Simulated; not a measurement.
**BN: density, localisation and related maps**

```yaml
crystal:
  lattice:
    - [2.85391, 0.00000, 0.00000]
    - [0.00000, 6.06643, 0.00000]
    - [0.00000, 0.00000, 3.64748]
  atoms:
    - { symbol: B, position: [0.00000, 0.00000, 0.01712] }
    - { symbol: B, position: [0.50000, 0.50000, 0.01712] }
    - { symbol: B, position: [0.50000, 0.00000, 0.51712] }
    - { symbol: B, position: [0.00000, 0.50000, 0.51712] }
    - { symbol: N, position: [0.50000, 0.00000, 0.14958] }
    - { symbol: N, position: [0.00000, 0.50000, 0.14958] }
    - { symbol: N, position: [0.00000, 0.00000, 0.64958] }
    - { symbol: N, position: [0.50000, 0.50000, 0.64958] }
```

Space group Fmm2; a structure from a database of computed crystals, not necessarily the ambient phase; changed on purpose from its base cell (strain +e along x and -e along y +0.0733, strain +e along z and -e/2 along x and y -0.1500); computed pressure about 13 GPa in this cell; PAW files of the earlier set (soft_1).

Method: DFT LDA+D3(BJ), scalar-relativistic, plane waves, PAW.

In a PAW calculation such maps are meaningful between the atoms, not at the nuclei.

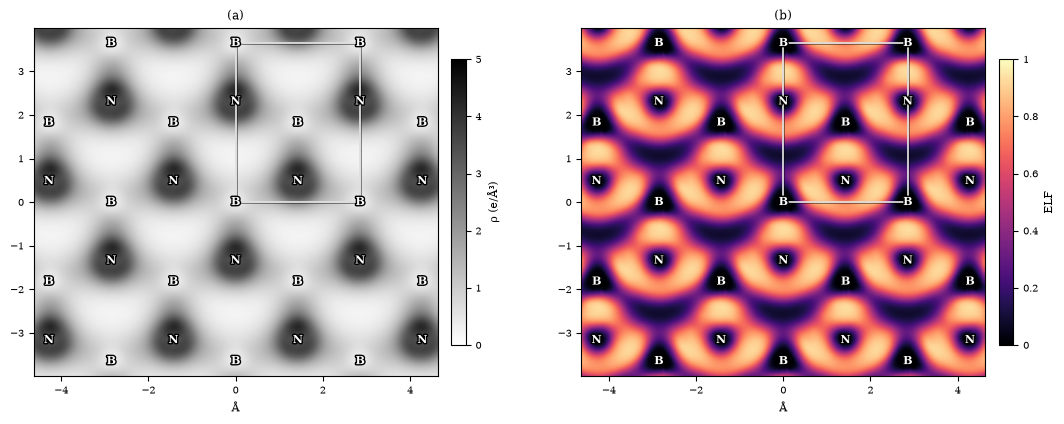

Figure 1. (a) valence electron density; (b) ELF on the (010) plane of the conventional cell.

What does the map show?

- The plane passes through B and N nuclei.
- B–N (1.34 Å): the density is about 2.3 e/Å³ at the midpoint; the ELF peaks at about 0.95 between the atoms (inside overlapping PAW spheres, so only a guide); a shared but strongly polarised pair.
- B–N (1.51 Å): the density is about 1.6 e/Å³ at the midpoint; the ELF peaks at about 0.90 between the atoms (a polar covalent bond).
- Between the atoms the lowest density in this plane is 0.23 e/Å³.

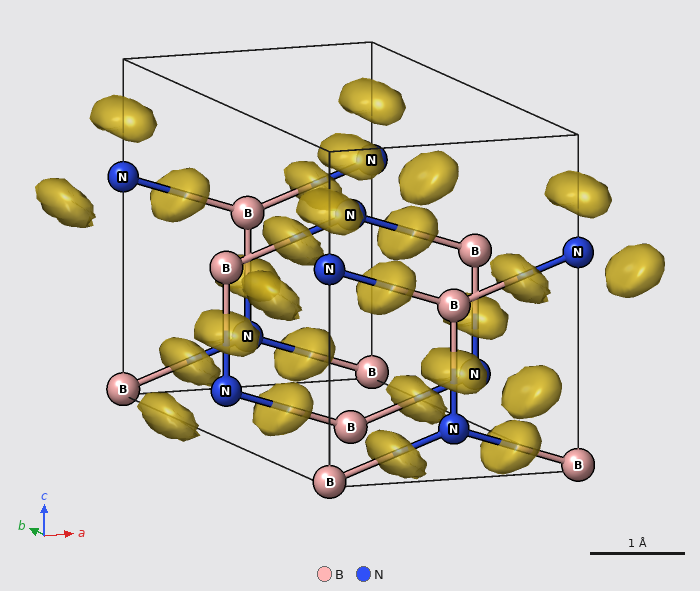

Figure 2. Isosurface of the ELF at 0.85 (yellow), seen slightly off an axis. Core shells and regions of very low density are left out. Sticks mark near contacts.

Where are the electrons localised?

At this value the surface marks out twelve regions between bonded B–N atoms (shared pairs), counted in one cell of 8 atoms. Regions shared between cells count once.

Metal or insulator at this level of theory?

It is gapped, with a Kohn–Sham gap of 2.6 eV on the k-point mesh, an upper bound to the gap of this method.

The LDA+D3(BJ) relaxation behind this (2 atoms in its input) took 18 s (wall time) on one thread of Intel Xeon 6975P-C (Granite Rapids), with a peak memory of 0.42 GiB. The command was `dft run input.yaml --threads 1 --pin off --max-ram 2048MiB --backend cpu --events-out ev --progress --plain --runs-dir out`. The host was shared with other jobs. The program was a development build.
